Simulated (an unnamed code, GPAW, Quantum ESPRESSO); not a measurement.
# Bands by layer and vacuum level of monolayer Al5BiN4, part 5 of 5

Aim: the bands that angle-resolved photoemission would see on monolayer Al5BiN4, and the vacuum level. Spin–orbit coupling is left out of the bands unless a step names it.

unnamed code, Quantum ESPRESSO 7.5 and GPAW 26.7.0; DFT, PBEsol, plane-wave PAW, default files, scalar-relativistic (the session's first sound run).

So far, work function, upper face (eV): step 3 (relaxation) 4.07; step 4 (layer-resolved bands, DOS and potential) 4.00.

## Step 6: GPAW, plane waves

This step: DFT, PBEsol, PAW datasets of GPAW, plane waves, scalar-relativistic (GPAW 26.7.0).

GPAW, with its own PAW datasets and plane waves, is a further check on the main run's cell.

Contents of run.py:

```python
import json
import numpy as np
from ase import Atoms
from ase.parallel import paropen
from gpaw import GPAW, PW, FermiDirac, Mixer, MixerDif, setup_paths

setup_paths.insert(0, '.')
atoms = Atoms(['Al', 'N', 'Al', 'N', 'Al', 'N', 'Al', 'N', 'Al', 'Bi'],
              cell=[[3.095302, -0.0, -0.0], [-1.547651, 2.68061, -0.0], [-0.0, -0.0, 28.019014]],
              scaled_positions=[[0.666667, 0.333333, 0.729981], [0.666667, 0.333333, 0.661906], [0.333333, 0.666667, 0.640286], [0.333333, 0.666667, 0.572803], [-0.0, 0.0, 0.550745], [0.0, -0.0, 0.483306], [0.666667, 0.333333, 0.461282], [0.666667, 0.333333, 0.393849], [0.333333, 0.666667, 0.371422], [0.333333, 0.666667, 0.272103]],
              pbc=(True, True, False))
params = dict(mode=PW(500),
              xc='PBEsol',
              kpts={'size': (18, 18, 1), 'gamma': True},
              occupations=FermiDirac(0.05),
              nbands=-10,
              maxiter=200,
              txt='gs.txt',
              mixer=Mixer(0.05, 8, 80),
              poissonsolver={'dipolelayer': 'xy'})
atoms.calc = calc = GPAW(**params)
atoms.get_potential_energy()
ef = calc.get_fermi_level()
nk, ns = len(calc.get_ibz_k_points()), calc.get_number_of_spins()
out = dict(free=atoms.get_potential_energy(force_consistent=True), ef=ef, nel=calc.get_number_of_electrons(), cell=atoms.cell[:], frac=atoms.get_scaled_positions(wrap=False),
           eig=[[calc.get_eigenvalues(k, s) for k in range(nk)] for s in range(ns)], forces=atoms.get_forces(apply_constraint=False))
out['v'] = calc.get_electrostatic_potential().mean(axis=(0, 1))
out['site_potential'] = calc.get_atomic_electrostatic_potentials()
dos = calc.dos(shift_fermi_level=False)
e = ef + np.arange(-30, 12, 0.05)
out['e'], out['dos'] = e - ef, dos.raw_dos(e, width=0.15)
kpts = [[0.333333, 0.333333, 0.0], [0.316667, 0.316667, 0.0], [0.3, 0.3, 0.0], [0.283333, 0.283333, 0.0], ..., [0.35, 0.3, 0.0]]  # list cut here
bands = calc.fixed_density(kpts=kpts, symmetry='off', txt='bands.txt', convergence={'bands': -2})
out['band_e'] = [[bands.get_eigenvalues(k, s) for k in range(len(kpts))] for s in range(ns)]
bands.write('bands.gpw', mode='all')
with paropen('out.json', 'w') as f:
    json.dump(out, f, default=lambda a: a.tolist())
```

Command:

```console
$ gpaw-setup -f PBEsol Al > setup.log
$ gpaw-setup -f PBEsol N > setup.log
$ gpaw-setup -f PBEsol Bi > setup.log
$ OMP_NUM_THREADS=1 mpirun -n 4 gpaw python run.py > run.log
```

Numbers of over 12 decimals in the logs are rounded to 6 here.

The log of the run:

```text
__  _  _
 | _ |_)|_||  |
 |__||  | ||/\| - 26.7.0

units:  Angstrom and eV
cores:  4
OpenMP: True

Versions:

Paths:

Git-hashes:

OMP_NUM_THREADS: 1

Environment variables:
  GPAW_CPUPY:          False
  GPAW_DEBUG:          False
  GPAW_MPI_BACKEND:    cgpaw
  GPAW_MPI_OPTIONS:    None
  GPAW_NO_C_EXTENSION: False
  GPAW_NO_GPU_MPI:     False
  GPAW_TRACE:          False
  GPAW_USE_GPUS:       False

Input parameters:
  mode=PW(ecut=500.0),
  kpts=MonkhorstPack(size=(18, 18, 1), gamma=True),
  maxiter=200,
  mixer=Pulay(name='pulay', nmaxold=8, beta=0.05, weight=80, sigma=0.015, g_ss=None),
  nbands=-10,
  occupations=Occupations(name='fermi-dirac', width=0.05, fixmagmom=False),
  poissonsolver=PoissonSolver(dipolelayer='xy'),
  xc=XC(name='PBEsol')

Diagonalizing LCAO Hamiltonian
Converting LCAO to pw mode

            Al

         Al N

         N

       Al

       N    Al

         Al N

         Bi

Atoms  # Å, Bohr magnetons
|   | symbol |         x |        y |         z |    initial magnetic moments |
|---|--------|-----------|----------|-----------|-----------------------------|
| 0 |     Al |  1.547653 | 0.893536 | 20.453348 | ( 0.0000,  0.0000,  0.0000) |
| 1 |      N |  1.547653 | 0.893536 | 18.545953 | ( 0.0000,  0.0000,  0.0000) |
| 2 |     Al | -0.000002 | 1.787074 | 17.940182 | ( 0.0000,  0.0000,  0.0000) |
| 3 |      N | -0.000002 | 1.787074 | 16.049375 | ( 0.0000,  0.0000,  0.0000) |
| 4 |     Al |  0.000000 | 0.000000 | 15.431332 | ( 0.0000,  0.0000,  0.0000) |
| 5 |      N |  0.000000 | 0.000000 | 13.541758 | ( 0.0000,  0.0000,  0.0000) |
| 6 |     Al |  1.547653 | 0.893536 | 12.924667 | ( 0.0000,  0.0000,  0.0000) |
| 7 |      N |  1.547653 | 0.893536 | 11.035261 | ( 0.0000,  0.0000,  0.0000) |
| 8 |     Al | -0.000002 | 1.787074 | 10.406878 | ( 0.0000,  0.0000,  0.0000) |
| 9 |     Bi | -0.000002 | 1.787074 |  7.624058 | ( 0.0000,  0.0000,  0.0000) |

Unit cell  # Å
| periodic |         x |         y |         z |   lengths |     angles |
|----------|-----------|-----------|-----------|-----------|------------|
|      yes |  3.095302 | -0.000000 | -0.000000 |  3.095302 |  90.000000 |
|      yes | -1.547651 |  2.680610 | -0.000000 |  3.095302 |  90.000000 |
|       no | -0.000000 | -0.000000 | 28.019014 | 28.019014 | 120.000002 |

Number of symmetries: 1
Symmetry operations  # r_c * U_cc + t_c -> r_c
|   | kind |            matrix            |
|---|------|------------------------------|
| 0 |  E   |  1, 0, 0,  0, 1, 0,  0, 0, 1 |

BZ-sampling:
  Number of BZ points: 324
  Number of IBZ points: 164

  Monkhorst-Pack size: [18, 18, 1]
  Monkhorst-Pack shift: [0.027778, 0.027778, 0.0]

K-points  # in reciprocal-cell coordinates
|     |                                coordinates |     weight |
|-----|--------------------------------------------|------------|
|   0 | ( -0.00000000,  -0.00000000,   0.00000000) | 0.00308642 |
|   1 | ( -0.00000000,   0.05555556,   0.00000000) | 0.00617284 |
|   2 | ( -0.00000000,   0.11111111,   0.00000000) | 0.00617284 |
|   3 | ( -0.00000000,   0.16666667,   0.00000000) | 0.00617284 |
|   4 | ( -0.00000000,   0.22222222,   0.00000000) | 0.00617284 |
|   5 | ( -0.00000000,   0.27777778,   0.00000000) | 0.00617284 |
|   6 | ( -0.00000000,   0.33333333,   0.00000000) | 0.00617284 |
|   7 | ( -0.00000000,   0.38888889,   0.00000000) | 0.00617284 |
|   8 | ( -0.00000000,   0.44444444,   0.00000000) | 0.00617284 |
|   9 | ( -0.00000000,   0.50000000,   0.00000000) | 0.00308642 |
| ... |                                            |            |
| 163 | (  0.50000000,   0.50000000,   0.00000000) | 0.00308642 |

Plane wave coefficients: 5949
Cutoff: 500.0 eV

Spin-components: 1 (collinear spins)
Bands:           35
Projectors:      51
Spin-degeneracy: 2
Datatype:        complex128

  Storage: CPU
  Wave functions: 546_172_480 bytes (136_543_120 per core)
  Projectors: 546_172_480 bytes (136_543_120 per core)

Parallelization:
  kpt:    4
  domain: 1
  band:   1

Density:
  Valence electrons: 50.0
  Components: 1
  Grid points: [ 16  16 147]
  Charge: 0.0  # |e|

Potential:
  Grid points: [ 16  16 147]

species:
  Al:
    name:    Aluminium
    Z:       13.0
    valence: 3
    core:    10
    charge:  0.0  # [|e|]
    compensation charges:
      type: gauss
      rc: 0.34  # [Å]
      lmax: 2
    cutoffs:
      filter: 1.91  # [Å]
      core: 2.36  # [Å]
    projectors
    | kind |    occ | energy [eV] | rcut [Å] |
    |------|--------|-------------|----------|
    |   3s |  2.000 |      -7.715 |    1.085 |
    |   3p |  1.000 |      -2.689 |    1.085 |
    |    s |        |      19.497 |    1.085 |
    |    p |        |      24.522 |    1.085 |
    |    d |        |       0.000 |    1.085 |

    Using partial waves for Al as LCAO basis

  N:
    name:    Nitrogen
    Z:       7.0
    valence: 5
    core:    2
    charge:  0.0  # [|e|]
    compensation charges:
      type: gauss
      rc: 0.18  # [Å]
      lmax: 2
    cutoffs:
      filter: 1.11  # [Å]
      core: 0.96  # [Å]
    projectors
    | kind |    occ | energy [eV] | rcut [Å] |
    |------|--------|-------------|----------|
    |   2s |  2.000 |     -18.455 |    0.603 |
    |   2p |  3.000 |      -7.035 |    0.529 |
    |    s |        |       8.756 |    0.603 |
    |    p |        |      20.177 |    0.529 |
    |    d |        |       0.000 |    0.577 |

    Using partial waves for N as LCAO basis

  Bi:
    name:    Bismuth
    Z:       83.0
    valence: 15
    core:    68
    charge:  0.0  # [|e|]
    compensation charges:
      type: gauss
      rc: 0.38  # [Å]
      lmax: 2
    cutoffs:
      filter: 2.23  # [Å]
      core: 2.33  # [Å]
    projectors
    | kind |    occ | energy [eV] | rcut [Å] |
    |------|--------|-------------|----------|
    |   6s |  2.000 |     -14.443 |    1.286 |
    |   6p |  3.000 |      -4.606 |    1.275 |
    |   5d | 10.000 |     -27.097 |    1.349 |
    |    s |        |      12.769 |    1.286 |
    |    p |        |      22.605 |    1.275 |
    |    d |        |       0.114 |    1.349 |

    Using partial waves for Bi as LCAO basis

Reference energy: -623548.415221  # eV

eigensolver:
  PPCG
  Converge bands: occupied
  niter=2

density mixing:
  Pulay-Mixer
  Linear mixing parameters: 0.05
  Old densities: 8
  Fourier metric: weight=80, sigma=0.015

occupation numbers:
  Fermi-Dirac:
    width: 0.0500  # eV

<gpaw.new.pw.poisson.DipoleLayerPWPoissonSolver object at 0x5e1b74badbb0>
xc functional:
  name: PBEsol with 2 nearest neighbor stencil

convergence criteria:
- Maximum [total energy] change in last 3 cyles: 0.0005 eV / valence electron
- Maximum integral of absolute [dens]ity change: 0.0001 electrons / valence electron
- Maximum integral of absolute [eigenst]ate change: 4e-08 eV^2 / valence electron
maximum number of iterations: 200

SCF iterations
|iter     |      energy | eigst |  dens |
|---------|-------------|-------|-------|
|iter:   1|  -82.716603 | -0.14 |       |
|iter:   2| -176.521657 | +0.92 | -0.61 |
|iter:   3|  -57.046234 | +0.70 | -0.34 |
|iter:   4|  -70.871194 | +0.62 | -0.78 |
|iter:   5|  -72.167582 | -0.40 | -0.80 |
|iter:   6|  -68.136962 | -0.73 | -0.81 |
|iter:   7|  -67.865944 | -2.13 | -1.16 |
|iter:   8|  -67.711709 | -2.16 | -1.23 |
|iter:   9|  -67.728048 | -3.09 | -1.32 |
|iter:  10|  -67.876485 | -1.88 | -1.36 |
|iter:  11|  -67.726061 | -2.78 | -1.65 |
|iter:  12|  -67.610181 | -2.87 | -1.68 |
|iter:  13|  -67.576137 | -2.92 | -1.62 |
|iter:  14|  -67.564006 | -3.67 | -1.87 |
|iter:  15|  -67.561073c| -3.60 | -2.09 |
|iter:  16|  -67.560198c| -4.48 | -2.42 |
|iter:  17|  -67.559846c| -4.96 | -2.59 |
|iter:  18|  -67.559686c| -4.79 | -2.71 |
|iter:  19|  -67.559684c| -6.16 | -3.07 |
|iter:  20|  -67.559680c| -5.78 | -3.11 |
|iter:  21|  -67.559700c| -6.11 | -3.37 |
|iter:  22|  -67.559692c| -6.41 | -3.60 |
|iter:  23|  -67.559696c| -7.57c| -3.85 |
|iter:  24|  -67.559704c| -7.10 | -3.90 |
|iter:  25|  -67.559702c| -7.49c| -4.11c|

Converged in 25 steps
Energy contributions relative to reference atoms: (reference = -623548.415221)

Energy contributions:
  Kinetic:          83.933003
  Coulomb:         -68.991662
  Zero:             -1.744223
  External:          0.000000
  Xc:              -80.753180
  Entropy:          -0.007281
  Spinorbit:         0.000000
  ----------------------------
  Free energy:     -67.563342
  Extrapolated:    -67.559702

dipole moment: (-9.773897, -9.329970, 0.019155)  # |e|*Ang

Fermi level: 2.586
Eigenvalues  # (at kpt = [-0.000, -0.000, 0.000])
| band index |      eig [eV] | occ [0-2] |
|------------|---------------|-----------|
|          0 |       -20.369 |     2.000 |
|        ... |               |           |
|         16 |        -0.225 |     2.000 |
|         17 |        -0.100 |     2.000 |
|         18 |        -0.100 |     2.000 |
|         19 |        -0.009 |     2.000 |
|         20 |         0.065 |     2.000 |
|         21 |         0.065 |     2.000 |
|         22 |         0.229 |     2.000 |
|         23 |         0.229 |     2.000 |
|         24 |         3.902 |     0.000 |
|         25 |         4.362 |     0.000 |
|         26 |         5.655 |     0.000 |
|         27 |         6.350 |     0.000 |
|         28 |         6.827 |     0.000 |
|         29 |         6.991 |     0.000 |
|         30 |         7.491 |     0.000 |
|         31 |         7.922 |     0.000 |
|        ... |               |           |
|         34 |        10.574 |     0.000 |

No gap
No difference between direct/indirect transitions
vacuum-level: 6.808  # V
Workfunctions: 4.012, 4.432 eV (top, bottom)

Forces  # eV/Ang
|        x |        y |        z |
|----------|----------|----------|
| -0.00001 |  0.00001 |  0.16186 |  # Al   0
|  0.00102 | -0.00071 |  0.05496 |  # N    1
| -0.00015 |  0.00017 | -0.00066 |  # Al   2
| -0.00108 |  0.00054 |  0.02339 |  # N    3
| -0.00007 |  0.00012 | -0.04142 |  # Al   4
|  0.00004 | -0.00010 |  0.05380 |  # N    5
| -0.00007 |  0.00012 | -0.05842 |  # Al   6
|  0.00124 | -0.00080 |  0.09893 |  # N    7
| -0.00001 |  0.00012 | -0.19056 |  # Al   8
| -0.00000 |  0.00001 | -0.11650 |  # Bi   9

  Init:     4.446  # ╸
  Forces:   1.622  #

Max RSS: 571.922  # MiB
```

Numbers from this step:

```yaml
free_energy: -67.5633 eV
fermi_energy: 2.586 eV
work_function_upper_face: 4.011 eV
work_function_lower_face: 4.432 eV
dos_at_the_fermi_level: 0.875 states/eV/cell
```

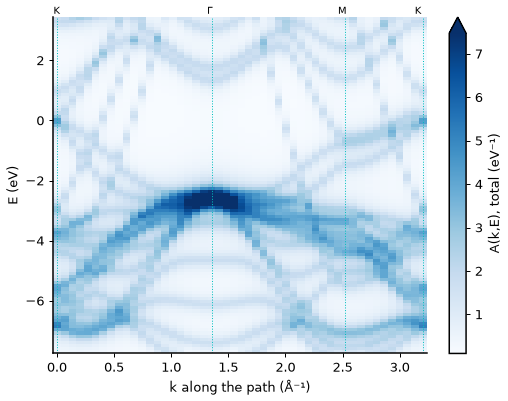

A(k,E), total over k along the path and E. Zero: Fermi level.

Peaks of A(k,E) at the labelled points: for each region the eleven nearest the zero at most, each over 6 % of that point's highest, and the highest may be left out; weight and spread sum the levels within three half widths or 0.3 eV, so near peaks share levels. Peaks of the spectral function, the first 40 of 92 rows:

| point | weight on | E (eV) | A (1/eV) | weight near the peak | rms spread of levels (eV) |
| --- | --- | --- | --- | --- | --- |
| K | total | -6.82 | 5.363 | 4 | 0.146 |
| K | total | -6.14 | 3.092 | 4 | 0.358 |
| K | total | -5.56 | 4.209 | 4 | 0.252 |
| K | total | -4.36 | 2.437 | 2 | 0.207 |
| K | total | -3.72 | 4.215 | 3 | 0.126 |
| K | total | -2.96 | 3.119 | 2 | 0.08 |
| K | total | 0 | 4.469 | 3 | 0.064 |
| K | total | 0.98 | 1.828 | 1 | 0 |
| K | total | 3.3 | 1.933 | 2 | 0.297 |
| K | top | -6.82 | 1.395 | 1.328 | 0.176 |
| K | top | -6.52 | 1.436 | 1.508 | 0.242 |
| K | top | -5.58 | 1.097 | 0.903 | 0.228 |
| K | top | -4.38 | 1.056 | 0.769 | 0.182 |
| K | top | -3.96 | 0.684 | 1.018 | 0.288 |
| K | top | 0.02 | 3.185 | 1.965 | 0.015 |
| K | top | 0.98 | 1.708 | 0.989 | 0 |
| K | middle | -6.82 | 3.469 | 2.308 | 0.102 |
| K | middle | -5.56 | 2.378 | 2.238 | 0.232 |
| K | middle | -3.72 | 2.921 | 2.087 | 0.113 |
| K | bottom | -6.78 | 0.513 | 0.364 | 0.149 |
| K | bottom | -6.14 | 0.834 | 0.737 | 0.298 |
| K | bottom | -5.54 | 0.753 | 0.452 | 0.1 |
| K | bottom | -3.96 | 0.764 | 0.632 | 0.25 |
| K | bottom | -2.94 | 2.606 | 1.86 | 0.08 |
| K | bottom | -0.12 | 1.498 | 0.934 | 0.019 |
| K | bottom | 3.28 | 1.377 | 0.879 | 0.133 |
| Γ | total | -7.4 | 1.669 | 1 | 0 |
| Γ | total | -6.12 | 1.717 | 1 | 0 |
| Γ | total | -4.66 | 1.809 | 1 | 0 |
| Γ | total | -3.38 | 2.56 | 3 | 0.287 |
| Γ | total | -2.62 | 9.943 | 9 | 0.162 |
| Γ | total | 1.32 | 1.923 | 2 | 0.23 |
| Γ | total | 1.76 | 1.938 | 2 | 0.23 |
| Γ | total | 3.08 | 1.79 | 1 | 0 |
| Γ | top | -7.4 | 0.472 | 0.282 | 0 |
| Γ | top | -6.12 | 0.467 | 0.27 | 0 |
| Γ | top | -4.66 | 0.651 | 0.368 | 0 |
| Γ | top | -3.4 | 0.938 | 1.561 | 0.265 |
| Γ | top | -2.76 | 2.886 | 2.243 | 0.129 |
| Γ | top | 1.32 | 1.153 | 0.878 | 0.192 |

The planar mean, electrostatic potential oscillates, so the rows of the table below give means over windows of 2.53 Å about each position, cut where the curve ends. Its maxima inside the range that stand out by 2 % of the span (Å: eV): 9.1: 1.56, 11.8: 0.175, 14.3: 0.130, 16.8: 0.0834, 19.3: 0.129. Its minima: 7.6: -28.8, 11.0: -16.5, 13.4: -16.6, 16.0: -16.5, 18.5: -17.0, 20.5: -13.2.

From the Fermi level. Planar mean, electrostatic potential against z; means over each step:

| z (Å) | planar mean, electrostatic potential (eV) |
| --- | --- |
| 1.26 | 4.42 |
| 3.79 | 4.42 |
| 6.33 | -3.61 |
| 8.86 | -7.35 |
| 11.39 | -8.14 |
| 13.92 | -8.21 |
| 16.45 | -8.23 |
| 18.98 | -8.31 |
| 21.51 | -1.96 |
| 24.04 | 4.00 |
| 26.57 | 4.02 |

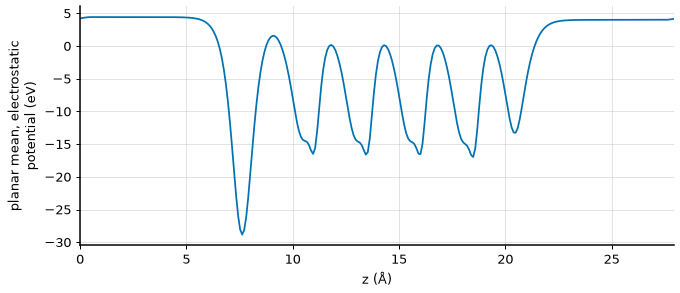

Planar mean, electrostatic potential against z.

The DOS has structure finer than the step of the table below, so its rows give means over 1 eV, whole bins alone (the curve runs from -24 to 4.8 eV). Peaks (eV: height): -22.6: 21.0, -15.0: 6.36, -6.8: 7.75, -3.2: 8.21, 3.8: 5.05.

DOS against E, zero at the Fermi level; means over each step:

| E (eV) | DOS (states/eV/cell) |
| --- | --- |
| -23 | 7.96 |
| -22 | 2.04 |
| -21 | 0 |
| -20 | 0 |
| -19 | 0 |
| -18 | 1.0e-4 |
| -17 | 0.628 |
| -16 | 2.24 |
| -15 | 5.09 |
| -14 | 0.0839 |
| -13 | 0.330 |
| -12 | 0.353 |
| -11 | 0.338 |
| -10 | 0.495 |
| -9 | 0.439 |
| -8 | 0.921 |
| -7 | 4.96 |
| -6 | 2.96 |
| -5 | 3.99 |
| -4 | 6.30 |
| -3 | 6.47 |
| -2 | 2.15 |
| -1 | 1.59 |
| 0 | 1.06 |
| 1 | 0.888 |
| 2 | 2.20 |
| 3 | 3.03 |
| 4 | 4.51 |

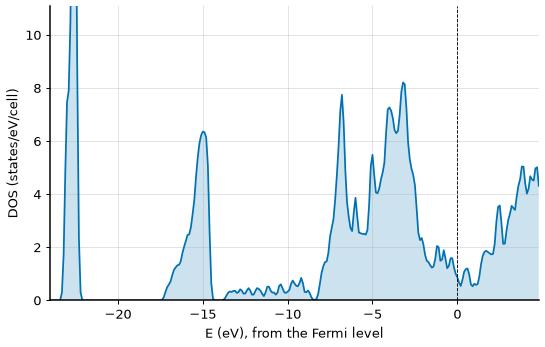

DOS, plotted against E. The peaks of deep states run off the scale.

Levels are drawn here with a half width of 0.2 eV, so heights of A(k,E) don't compare between steps with other widths.

## Step 7: One cell, several programs

Each program ran the same cell and functional with its own potentials and basis. Levels are from each run's zero of energy.

| quantity | unnamed code | GPAW |
| --- | --- | --- |
| work function, upper face (eV) | 4.00 | 4.01 |
| level at K (eV) | -0.11 | -0.11 |
| level at K (eV) | 0.02 | 0.02 |
| level at K (eV) | 0.03 | 0.03 |
| level at K (eV) | 0.99 | 0.99 |
| level at Γ (eV) | -2.52 | -2.52 |
| level at Γ (eV) | -2.36 | -2.36 |
| level at Γ (eV) | 1.34 | 1.31 |
| level at Γ (eV) | 1.80 | 1.78 |
| level at M (eV) | -1.48 | -1.48 |
| level at M (eV) | -0.78 | -0.79 |
| level at M (eV) | -0.56 | -0.56 |
| level at M (eV) | 1.43 | 1.39 |

## Step 8: Summary of results

```json
{
 "work function": "4.00 eV (other face 4.42 eV)"
}
```

In words: The Fermi level of monolayer Al5BiN4 lies 4.00 eV (other face 4.42 eV) below the vacuum. At 21.2 eV the valence spectrum has its highest listed peaks within 10.8 eV at 3.2 eV (N 2p), 3.9 eV (N 2p) and 6.8 eV (N 2p). At 1486.7 eV the valence spectrum has its highest listed peaks within 24.4 eV at 5.0 eV (mixed, Al 3s leading), 6.1 eV (mixed, Al 3s leading), 6.8 eV (Al 3s), 14.9 eV (N 2s) and 22.4 eV (Bi 5d). The shell named is the one with most of the intensity, cross sections included, not always the one with most states there. The plane-wave programs agree on the work function, upper face to 0.01 eV. Over the 12 levels in this table, those of GPAW differ from the unnamed code's by 0.009 eV on average and 0.032 eV at most, matching each to the nearest level within 0.3 eV. The structure comes from a computed Materials Project entry, not from a measurement. Semilocal functionals put filled localised shells such as Bi 5d too near the top of the filled states. Small or evenly spaced maxima in the DOS and spectra can be ripples of the k-mesh. Spin–orbit coupling is left out, which matters for the heavy atoms here.

[Logs are printed without paths, hosts, clocks, repeated set-up lines and the standing remarks that a program may print on its own settings, such as how far it seeks lower states.]

[Hosts, paths, dates, database ids (printed as entryN), source tags and the programs' standing remarks are cut or masked in the printed files.]

[Maps of the electrostatic potential energy from the unnamed code leave out the sawtooth potential of an applied field or a dipole correction, so their vacuum need not be flat; work functions include it.]
